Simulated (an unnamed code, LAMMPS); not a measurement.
**Glassy 45P2O5-55ZnO (mol %) (85 atoms): where an added charge goes**

Aim: add and remove one electron in glassy 45P2O5-55ZnO (mol %) (85 atoms), with atoms held and relaxed, and read trapping energy and localisation.

Calculated with the unnamed code; Kohn-Sham DFT, PBE, PAW (set soft_1), plane waves.

## Step 1: Set-up

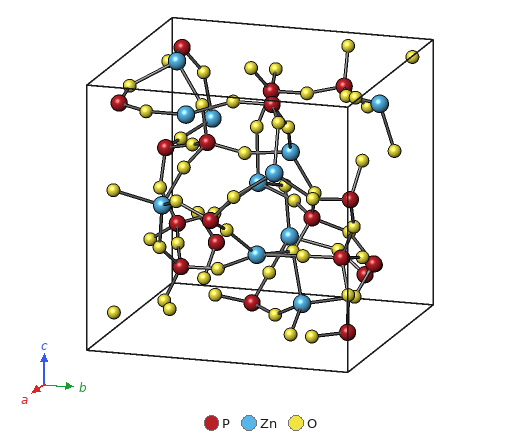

Start, viewed slightly off an axis; phosphorus red, zinc blue, oxygen yellow. Bonds to atoms that aren't drawn are left out.

The cell holds 85 atoms: 18 P, 11 Zn and 56 O. Cell: a = 10.556 Å, b = 10.556 Å, c = 10.556 Å, α = 90.0°, β = 90.0°, γ = 90.0°. 85 atoms (18 P, 11 Zn, 56 O) placed at random at 3.06 g/cm³, melted at 4000 K for 10 ps at fixed volume with the Morse and Coulomb pair potential with partial charges (Pedone, Malavasi, Menziani, Cormack and Segre, J. Phys. Chem. B 110, 11780 (2006)). Quenched from 4000 K to 300 K at 500 K/ps and fixed volume, held 10 ps at zero pressure, then minimised at fixed cell.

Limits known from the start: The quench rate of 500 K/ps is orders of magnitude faster than experiment, which tends to freeze in extra defects. The network of bonds at the start is that of the classical potential that made the cell, and needn't be the one that DFT or experiment would give. Only the Γ point is sampled, in a cell whose shortest periodic width is 11 Å.

## Step 2: Single point at the start

The forces at the start show how far the geometry lies from a minimum of this functional.

The input, input.yaml:

```yaml
crystal:
  lattice:
    - [10.5564, 0.0, 0.0]
    - [0.0, 10.5564, 0.0]
    - [0.0, 0.0, 10.5564]
  atoms:
    - { symbol: P, position: [0.7373, 0.03783, 0.86867] }
    - { symbol: P, position: [0.70147, 0.87884, 0.34573] }
    - { symbol: P, position: [0.17997, 0.09679, 0.94094] }
    - { symbol: P, position: [0.65117, 0.24603, 0.2473] }
    - { symbol: P, position: [0.38736, 0.14636, 0.33458] }
    - { symbol: P, position: [0.17792, 0.43806, 0.80492] }
    - { symbol: P, position: [0.20759, 0.7269, 0.85433] }
    - { symbol: P, position: [0.74955, 0.62803, 0.91562] }
    - { symbol: P, position: [0.86576, 0.95554, 0.11313] }
    - { symbol: P, position: [0.33581, 0.88231, 0.22993] }
    - { symbol: P, position: [0.81993, 0.95101, 0.60136] }
    - { symbol: P, position: [0.03846, 0.18173, 0.1771] }
    - { symbol: P, position: [0.36219, 0.09352, 0.60947] }
    - { symbol: P, position: [0.95344, 0.45822, 0.51591] }
    - { symbol: P, position: [0.41517, 0.67164, 0.40626] }
    - { symbol: P, position: [0.54046, 0.3109, 0.69269] }
    - { symbol: P, position: [0.33765, 0.41653, 0.04502] }
    - { symbol: P, position: [0.09015, 0.76879, 0.11762] }
    - { symbol: Zn, position: [0.07489, 0.47445, 0.23355] }
    - { symbol: Zn, position: [0.43526, 0.93768, 0.86386] }
    - { symbol: Zn, position: [0.52025, 0.66787, 0.1089] }
    - { symbol: Zn, position: [0.05178, 0.17084, 0.64696] }
    - { symbol: Zn, position: [0.8755, 0.33921, 0.88543] }
    - { symbol: Zn, position: [0.80434, 0.22461, 0.5159] }
    - { symbol: Zn, position: [0.23987, 0.4085, 0.4726] }
    - { symbol: Zn, position: [0.53328, 0.62837, 0.68135] }
    - { symbol: Zn, position: [0.5197, 0.18838, 0.98387] }
    - { symbol: Zn, position: [0.9631, 0.70625, 0.71721] }
    - { symbol: Zn, position: [0.69918, 0.55314, 0.32975] }
    - { symbol: O, position: [0.80488, 0.16348, 0.86498] }
    - { symbol: O, position: [0.98941, 0.31395, 0.17886] }
    - { symbol: O, position: [0.65094, 0.3881, 0.25081] }
    - { symbol: O, position: [0.96875, 0.8523, 0.11487] }
    - { symbol: O, position: [0.13789, 0.16706, 0.06658] }
    - { symbol: O, position: [0.88654, 0.82858, 0.61111] }
    - { symbol: O, position: [0.7309, 0.74018, 0.3485] }
    - { symbol: O, position: [0.31933, 0.57197, 0.43916] }
    - { symbol: O, position: [0.89868, 0.06878, 0.58353] }
    - { symbol: O, position: [0.20529, 0.58363, 0.81524] }
    - { symbol: O, position: [0.40704, 0.29816, 0.08313] }
    - { symbol: O, position: [0.56839, 0.91539, 0.31704] }
    - { symbol: O, position: [0.69288, 0.6803, 0.0381] }
    - { symbol: O, position: [0.43121, 0.21839, 0.64946] }
    - { symbol: O, position: [0.2094, 0.39279, 0.67385] }
    - { symbol: O, position: [0.22147, 0.10521, 0.60968] }
    - { symbol: O, position: [0.34384, 0.02838, 0.25417] }
    - { symbol: O, position: [0.8748, 0.69332, 0.88398] }
    - { symbol: O, position: [0.51323, 0.44603, 0.65705] }
    - { symbol: O, position: [0.39956, 0.08423, 0.46769] }
    - { symbol: O, position: [0.5471, 0.29388, 0.83391] }
    - { symbol: O, position: [0.80163, 0.96522, 0.98262] }
    - { symbol: O, position: [0.23034, 0.44709, 0.13424] }
    - { symbol: O, position: [0.5209, 0.19174, 0.29721] }
    - { symbol: O, position: [0.73885, 0.93777, 0.47756] }
    - { symbol: O, position: [0.12167, 0.7893, 0.76151] }
    - { symbol: O, position: [0.77358, 0.48672, 0.92093] }
    - { symbol: O, position: [0.34988, 0.79272, 0.34618] }
    - { symbol: O, position: [0.04594, 0.41193, 0.8516] }
    - { symbol: O, position: [0.05581, 0.65422, 0.19353] }
    - { symbol: O, position: [0.08727, 0.12682, 0.29671] }
    - { symbol: O, position: [0.93525, 0.08261, 0.13298] }
    - { symbol: O, position: [0.59767, 0.03242, 0.89763] }
    - { symbol: O, position: [0.94828, 0.32536, 0.57599] }
    - { symbol: O, position: [0.66379, 0.18662, 0.11748] }
    - { symbol: O, position: [0.10738, 0.15586, 0.83402] }
    - { symbol: O, position: [0.74867, 0.1963, 0.34136] }
    - { symbol: O, position: [0.41718, 0.83536, 0.12316] }
    - { symbol: O, position: [0.6556, 0.25909, 0.62317] }
    - { symbol: O, position: [0.33961, 0.77819, 0.85591] }
    - { symbol: O, position: [0.06192, 0.45352, 0.42032] }
    - { symbol: O, position: [0.42026, 0.53211, 0.03073] }
    - { symbol: O, position: [0.27163, 0.39122, 0.91159] }
    - { symbol: O, position: [0.13429, 0.9644, 0.96604] }
    - { symbol: O, position: [0.49958, 0.62622, 0.29832] }
    - { symbol: O, position: [0.3222, 0.09021, 0.92539] }
    - { symbol: O, position: [0.65746, 0.65984, 0.80872] }
    - { symbol: O, position: [0.8278, 0.47958, 0.44924] }
    - { symbol: O, position: [0.197, 0.84551, 0.1872] }
    - { symbol: O, position: [0.75602, 0.97614, 0.73441] }
    - { symbol: O, position: [0.78286, 0.93086, 0.23061] }
    - { symbol: O, position: [0.14917, 0.72309, 0.99131] }
    - { symbol: O, position: [0.97602, 0.55497, 0.61813] }
    - { symbol: O, position: [0.31139, 0.26346, 0.36259] }
    - { symbol: O, position: [0.49079, 0.70672, 0.52211] }
    - { symbol: O, position: [0.4179, 0.98882, 0.68571] }
kpoints:
  mp_grid: { grid: [1, 1, 1] }
hamiltonian:
  xc: pbe
  pseudopotentials: { kind: paw, paw: { folder: soft_1 } }
scf:
  occupations: { method: fermi_dirac, width: 0.05 }
output:
  forces: true
```

Run with:

```
$ dft run input.yaml --threads 4 --pin off --max-ram 8192MiB --backend cpu --events-out ev --progress --plain --runs-dir out
```

Numbers of over 12 decimals in the logs are rounded to 6 here.

Log:

```text
[...]
Pseudopotentials: kind: paw
Pseudopotential: P, paw, valence charge 5, recommended cutoff 420 eV (normal), soft_1/P.paw
Pseudopotential: Zn, paw, valence charge 12, recommended cutoff 420 eV (normal), soft_1/Zn.paw
Pseudopotential: O, paw, valence charge 6, recommended cutoff 420 eV (normal), soft_1/O.paw
[... 5 lines on functional and potentials left out ...]
Crystal: 85 atoms, lattice volume = 1176.380 Å³
Basis set: ecut = 420 eV, 22983 PW (Γ), exchange–correlation on 144×144×144 points (8 copies of the dense FFT grid, shifted against one another)
Bands: 364, of which v1, the nominal top of the filled ones, is band 279 counted from 1 (278 counted from 0)
Symmetry: 1 space group operations
Space group: P1 (ITA 1), of the structure as read, at distance tolerance 1.1e-4 Å
k-points: 1
[... 7 lines on functional and potentials left out ...]
Initial density: superposition of atomic densities (chi_scale 0.1, normalization cell, long waves 28 % of neutral atoms (reshape's long-wave potential 1.28 eV rms, cloud 1.88 Å wide))
Initial wavefunctions: pseudopotential atomic-orbital guess
[...]
SCF iter   1: F=—  HF=-81957.058530 eV  |F-HF|=—  |Δ(HF+E_count)|=         —  Δρ=1.27e-1  dr2=1.70e2  ethr=3.10e-3  ⟨swp⟩=6.0  Hψ=1732  notcnv=0  defer=72
preconditioner: auto → Resta (q_TF=auto, 2.409 Å⁻¹)  ε∞=3.3  [insulator: Δε(μ)=2.001 eV  Ē_g=16.866 eV  σ=0.050 eV  W_gap=1.00  n_scr=256 (ndim 8)  ℏωp=25.6 eV  f_vac=0.130  D(μ)=0.00/eV (n_scr^D=0)  ε∞_Penn≈3.3]
SCF iter   2: F=—  HF=-81908.404263 eV  |F-HF|=—  |Δ(HF+E_count)|=    4.87e1  Δρ=3.87e-2  dr2=1.61e1  ethr=3.10e-3  ⟨swp⟩=4.0  Hψ=710  notcnv=0  defer=79
SCF iter   3: F=—  HF=-81903.577802 eV  |F-HF|=—  |Δ(HF+E_count)|=    4.83e0  Δρ=1.99e-2  dr2=4.74e0  ethr=2.89e-3  ⟨swp⟩=4.0  Hψ=586  notcnv=0  defer=37
automatic band count: iteration 3 solves 323 bands in place of 364: the levels show a gap, and the empty bands left out lie too high to hold charge; the band table lists the bands solved (type scf.n_extra_bands for more)
SCF iter   4: F=—  HF=-81902.876572 eV  |F-HF|=—  |Δ(HF+E_count)|=   7.01e-1  Δρ=1.10e-2  dr2=8.68e-1  ethr=8.49e-4  ⟨swp⟩=8.0  Hψ=526  notcnv=0  defer=37
SCF iter   5: F=—  HF=-81902.731871 eV  |F-HF|=—  |Δ(HF+E_count)|=   1.45e-1  Δρ=3.07e-3  dr2=1.02e-1  ethr=1.56e-4  ⟨swp⟩=7.0  Hψ=734  notcnv=0  defer=35
[...]
SCF iter  13: F=—  HF=-81902.746820 eV  |F-HF|=—  |Δ(HF+E_count)|=   4.28e-7  Δρ=6.21e-6  dr2=3.18e-7  ethr=2.09e-10  ⟨swp⟩=3.0  Hψ=673  notcnv=0  defer=35
SCF iter  14: F=-81902.746820 eV  HF=-81902.746820 eV  |F-HF|=4.82e-8  |Δ(HF+E_count)|=   1.72e-7  Δρ=2.64e-6  dr2=6.02e-8  ethr=1.79e-11  ⟨swp⟩=5.0  Hψ=1229  notcnv=0
SCF 1 converged in 14 iterations: F = -81902.746820 eV  dr2 = 6.02e-8
[...]
SCF converged after 14 iterations
Free energy (F): -81902.746820 eV
Harris-Foulkes:  -81902.746820 eV  (|F-HF|=4.82e-8)
Internal energy: -81902.746819 eV  (E = F + TS)
E sigma→0 (E₀):  -81902.746820 eV
Entropy (-TS):   -0.000000 eV (-0.000 meV/atom)
Fermi energy:    4.793821 eV
--- Per-component energies (eV) ---
[...]
Σ components = -81902.746820   (vs F -81902.746820, Δ=0.00e0)
--- Forces (eV/Å), atoms counted from 1 ---
  atom   1  P      0.46060064     3.39973457    -1.00659551
  atom   2  P     -4.14002698    -2.67555161    -0.16366978
  atom   3  P     -1.73488018    -3.27424775    -0.44982517
  atom   4  P      2.37337923     0.71953846    -0.03126025
[...]
atom  85  O      0.58830156    -1.05851671    -0.30994957
  max |Σ_I F_I| component: 5.31e-5 eV/Å
```

Run time: 18 s. Hardware: 4 threads of Arm Neoverse V1, shared host; peak memory 1.4 GiB; 67 s of CPU time.

The column dr2 measures how far the density is from self-consistency, as an energy; F and HF (Harris–Foulkes) agree once it is small.

The r.m.s. force at the start is 1.2 eV/Å.

## Step 3: Relaxation

The atoms are relaxed in the fixed cell, aiming at the force tolerance of the input.

The input, input.yaml:

```yaml
crystal:
  lattice:
    - [10.5564, 0.0, 0.0]
    - [0.0, 10.5564, 0.0]
    - [0.0, 0.0, 10.5564]
  atoms:
    [... the 85 atom lines of step 2 ...]
kpoints:
  mp_grid: { grid: [1, 1, 1] }
hamiltonian:
  xc: pbe
  pseudopotentials: { kind: paw, paw: { folder: soft_1 } }
scf:
  occupations: { method: fermi_dirac, width: 0.05 }
output:
  forces: true
relax:
  f_tol: 0.05
  max_steps: 120
```

Log:

```text
[...]
Crystal: 85 atoms, lattice volume = 1176.380 Å³
Basis set: ecut = 420 eV, 22983 PW (Γ), exchange–correlation on 144×144×144 points (8 copies of the dense FFT grid, shifted against one another)
Bands: 364, of which v1, the nominal top of the filled ones, is band 279 counted from 1 (278 counted from 0)
Symmetry: 1 space group operations
[...]
k-points: 1
[...]
SCF iter   1: F=—  HF=-81957.058530 eV  |F-HF|=—  |Δ(HF+E_count)|=         —  Δρ=1.27e-1  dr2=1.70e2  ethr=3.10e-3  ⟨swp⟩=6.0  Hψ=1732  notcnv=0  defer=72
[...]
SCF iter  10: F=-81902.746811 eV  HF=-81902.746822 eV  |F-HF|=1.02e-5  |Δ(HF+E_count)|=   5.10e-5  Δρ=4.36e-5  dr2=2.08e-5  ethr=1.12e-8  ⟨swp⟩=3.0  Hψ=1475  notcnv=0
SCF 1 converged in 10 iterations: F = -81902.746811 eV  dr2 = 2.08e-5
[...]
relax step   1: F+E_penalty+E_count = -81902.74681136 eV  Δ(F+E_penalty+E_count) = +0.000e0 eV  max|allowed force component| = 4.139e0 eV/Å  Δτ_max = 0.0000 Å  (10 SCF iters, dr2 threshold 6.25e-5 eV, accepted)
[...]
relax step   2: F+E_penalty+E_count = -81905.32360907 eV  Δ(F+E_penalty+E_count) = -2.577e0 eV  max|allowed force component| = 2.814e0 eV/Å  Δτ_max = 0.0949 Å  (7 SCF iters, dr2 threshold 1.00e-4 eV, accepted)
[...]
relax step   3: F+E_penalty+E_count = -81908.23739203 eV  Δ(F+E_penalty+E_count) = -2.914e0 eV  max|allowed force component| = 8.864e-1 eV/Å  Δτ_max = 0.1916 Å  (8 SCF iters, dr2 threshold 1.00e-4 eV, accepted)
relax step   4: F+E_penalty+E_count = -81908.88490162 eV  Δ(F+E_penalty+E_count) = -6.475e-1 eV  max|allowed force component| = 1.828e0 eV/Å  Δτ_max = 0.2000 Å  (7 SCF iters, dr2 threshold 7.80e-5 eV, accepted)
relax step   5: F+E_penalty+E_count = -81909.18437161 eV  Δ(F+E_penalty+E_count) = -2.995e-1 eV  max|allowed force component| = 5.942e-1 eV/Å  Δτ_max = 0.1159 Å  (6 SCF iters, dr2 threshold 1.00e-4 eV, accepted)
relax step   6: F+E_penalty+E_count = -81909.39120988 eV  Δ(F+E_penalty+E_count) = -2.068e-1 eV  max|allowed force component| = 5.437e-1 eV/Å  Δτ_max = 0.2000 Å  (8 SCF iters, dr2 threshold 3.73e-5 eV, accepted)
relax step   7: F+E_penalty+E_count = -81909.49432453 eV  Δ(F+E_penalty+E_count) = -1.031e-1 eV  max|allowed force component| = 3.744e-1 eV/Å  Δτ_max = 0.0797 Å  (6 SCF iters, dr2 threshold 3.12e-5 eV, accepted)
relax step   8: F+E_penalty+E_count = -81909.58276620 eV  Δ(F+E_penalty+E_count) = -8.844e-2 eV  max|allowed force component| = 2.822e-1 eV/Å  Δτ_max = 0.1368 Å  (6 SCF iters, dr2 threshold 6.65e-5 eV, accepted)
relax step   9: F+E_penalty+E_count = -81909.67962534 eV  Δ(F+E_penalty+E_count) = -9.686e-2 eV  max|allowed force component| = 3.416e-1 eV/Å  Δτ_max = 0.1944 Å  (7 SCF iters, dr2 threshold 3.78e-5 eV, accepted)
relax step  10: F+E_penalty+E_count = -81909.73206296 eV  Δ(F+E_penalty+E_count) = -5.244e-2 eV  max|allowed force component| = 3.242e-1 eV/Å  Δτ_max = 0.0600 Å  (6 SCF iters, dr2 threshold 6.63e-5 eV, accepted)
relax step  11: F+E_penalty+E_count = -81909.79694710 eV  Δ(F+E_penalty+E_count) = -6.488e-2 eV  max|allowed force component| = 1.838e-1 eV/Å  Δτ_max = 0.0786 Å  (6 SCF iters, dr2 threshold 9.47e-5 eV, accepted)
relax step  12: F+E_penalty+E_count = -81909.84219899 eV  Δ(F+E_penalty+E_count) = -4.525e-2 eV  max|allowed force component| = 3.050e-1 eV/Å  Δτ_max = 0.1124 Å  (7 SCF iters, dr2 threshold 1.09e-5 eV, accepted)
relax step  13: F+E_penalty+E_count = -81909.89153641 eV  Δ(F+E_penalty+E_count) = -4.934e-2 eV  max|allowed force component| = 6.962e-1 eV/Å  Δτ_max = 0.2000 Å  (7 SCF iters, dr2 threshold 2.99e-5 eV, accepted)
relax step  14: F+E_penalty+E_count = -81909.93514090 eV  Δ(F+E_penalty+E_count) = -4.360e-2 eV  max|allowed force component| = 4.821e-1 eV/Å  Δτ_max = 0.1954 Å  (7 SCF iters, dr2 threshold 1.00e-4 eV, accepted)
relax step  15: F+E_penalty+E_count = -81910.01057107 eV  Δ(F+E_penalty+E_count) = -7.543e-2 eV  max|allowed force component| = 4.108e-1 eV/Å  Δτ_max = 0.0919 Å  (6 SCF iters, dr2 threshold 1.00e-4 eV, accepted)
relax step  16: F+E_penalty+E_count = -81910.11143146 eV  Δ(F+E_penalty+E_count) = -1.009e-1 eV  max|allowed force component| = 3.981e-1 eV/Å  Δτ_max = 0.2000 Å  (7 SCF iters, dr2 threshold 8.09e-5 eV, accepted)
relax step  17: F+E_penalty+E_count = -81910.21351784 eV  Δ(F+E_penalty+E_count) = -1.021e-1 eV  max|allowed force component| = 4.835e-1 eV/Å  Δτ_max = 0.1957 Å  (7 SCF iters, dr2 threshold 1.00e-4 eV, accepted)
relax step  18: F+E_penalty+E_count = -81910.26100448 eV  Δ(F+E_penalty+E_count) = -4.749e-2 eV  max|allowed force component| = 4.212e-1 eV/Å  Δτ_max = 0.1951 Å  (7 SCF iters, dr2 threshold 1.00e-4 eV, accepted)
relax step  19: F+E_penalty+E_count = -81910.32740346 eV  Δ(F+E_penalty+E_count) = -6.640e-2 eV  max|allowed force component| = 3.737e-1 eV/Å  Δτ_max = 0.2000 Å  (6 SCF iters, dr2 threshold 1.00e-4 eV, accepted)
relax step  20: F+E_penalty+E_count = -81910.35649628 eV  Δ(F+E_penalty+E_count) = -2.909e-2 eV  max|allowed force component| = 2.509e-1 eV/Å  Δτ_max = 0.0696 Å  (6 SCF iters, dr2 threshold 1.00e-4 eV, accepted)
relax step  21: F+E_penalty+E_count = -81910.37400747 eV  Δ(F+E_penalty+E_count) = -1.751e-2 eV  max|allowed force component| = 1.093e-1 eV/Å  Δτ_max = 0.0320 Å  (5 SCF iters, dr2 threshold 2.84e-5 eV, accepted)
relax step  22: F+E_penalty+E_count = -81910.36682110 eV  Δ(F+E_penalty+E_count) = +7.186e-3 eV  max|allowed force component| = 2.715e-1 eV/Å  Δτ_max = 0.2000 Å  (11 SCF iters, rejected (line search))
relax step  23: F+E_penalty+E_count = -81910.40146110 eV  Δ(F+E_penalty+E_count) = -2.745e-2 eV  max|allowed force component| = 8.131e-2 eV/Å  Δτ_max = 0.0963 Å  (10 SCF iters, accepted)
relax step  24: F+E_penalty+E_count = -81910.41277248 eV  Δ(F+E_penalty+E_count) = -1.131e-2 eV  max|allowed force component| = 1.607e-1 eV/Å  Δτ_max = 0.0971 Å  (10 SCF iters, accepted)
relax step  25: F+E_penalty+E_count = -81910.39473694 eV  Δ(F+E_penalty+E_count) = +1.804e-2 eV  max|allowed force component| = 4.876e-1 eV/Å  Δτ_max = 0.1500 Å  (7 SCF iters, dr2 threshold 1.43e-5 eV, rejected (line search))
relax step  26: F+E_penalty+E_count = -81910.42433629 eV  Δ(F+E_penalty+E_count) = -1.156e-2 eV  max|allowed force component| = 4.679e-2 eV/Å  Δτ_max = 0.0716 Å  (9 SCF iters, accepted)
relax step  27: F+E_penalty+E_count = -81910.42728292 eV  Δ(F+E_penalty+E_count) = -2.947e-3 eV  max|allowed force component| = 7.115e-2 eV/Å  Δτ_max = 0.0726 Å  (9 SCF iters, accepted)
relax step  28: F+E_penalty+E_count = -81910.42935900 eV  Δ(F+E_penalty+E_count) = -2.076e-3 eV  max|allowed force component| = 7.256e-2 eV/Å  Δτ_max = 0.0410 Å  (8 SCF iters, accepted)
relax step  29: F+E_penalty+E_count = -81910.43118494 eV  Δ(F+E_penalty+E_count) = -1.826e-3 eV  max|allowed force component| = 4.154e-2 eV/Å  Δτ_max = 0.0223 Å  (5 SCF iters, dr2 threshold 5.27e-6 eV, accepted)
[...]
relax step  30: F+E_penalty+E_count = -81910.43118845 eV  Δ(F+E_penalty+E_count) = -3.507e-6 eV  max|allowed force component| = 4.145e-2 eV/Å  Δτ_max = 0.0000 Å  (5 SCF iters, accepted)
SCF converged after 5 iterations
Free energy (F): -81910.431188 eV
[...]
Internal energy: -81910.431188 eV  (E = F + TS)
E sigma→0 (E₀):  -81910.431188 eV
Fermi energy:    4.599544 eV
[...]
--- Forces (eV/Å), atoms counted from 1 ---
  atom   1  P      0.00144765    -0.01096938    -0.00402650
  atom   2  P     -0.01344576     0.00064305     0.01289345
  atom   3  P      0.00374153     0.01520865    -0.00361542
  atom   4  P     -0.00678482     0.00585540     0.00703730
  atom   5  P     -0.00553706     0.00220897    -0.01824143
  atom   6  P     -0.01169115    -0.01259511    -0.00812426
  atom   7  P     -0.02908435    -0.00952453    -0.00190451
  atom   8  P     -0.01245515    -0.00797026     0.00098470
  atom   9  P      0.00120931     0.03370633     0.00094559
  atom  10  P      0.00607136    -0.00615379    -0.02217102
  atom  11  P     -0.01376245    -0.00252407     0.00032185
  atom  12  P      0.01042443     0.00656069    -0.00641183
  atom  13  P     -0.00327448    -0.03070874    -0.00922223
  atom  14  P     -0.00728311     0.01743957    -0.00497392
[...]
atom  84  O     -0.00379205     0.01006074     0.00663231
  atom  85  O     -0.00045302     0.01166836    -0.00203481
  max |Σ_I F_I| component: 2.39e-5 eV/Å
--- Relaxed structure (30 steps of the walk, 28 accepted, 0 SCFs on fresh bases) ---
  F+E_penalty+E_count = -81910.43118845 eV   max|allowed force component| = 4.145e-2 eV/Å
  atoms:
    - { symbol: P, position: [0.709794, 0.012243, 0.880721] }
    - { symbol: P, position: [0.713995, 0.857758, 0.369437] }
    - { symbol: P, position: [0.134066, 0.111108, 0.927440] }
    - { symbol: P, position: [0.649248, 0.250945, 0.255517] }
[...]
- { symbol: O, position: [0.428132, 1.039372, 0.691499] }
```

It took 5 min on 4 threads; peak memory 1.5 GiB; 19 min of CPU time.

The relaxation converged after 30 steps, 7.68 eV below its start, with a largest force component of 0.041 eV/Å.

(Part 1 of 4 ends here.)

[Logs are printed without paths, hosts, clocks, repeated set-up lines and the standing remarks that a program may print on its own settings, such as how far it seeks lower states.]

[Hosts, paths, dates, database ids (printed as entryN), source tags and the programs' standing remarks are cut or masked in the printed files.]
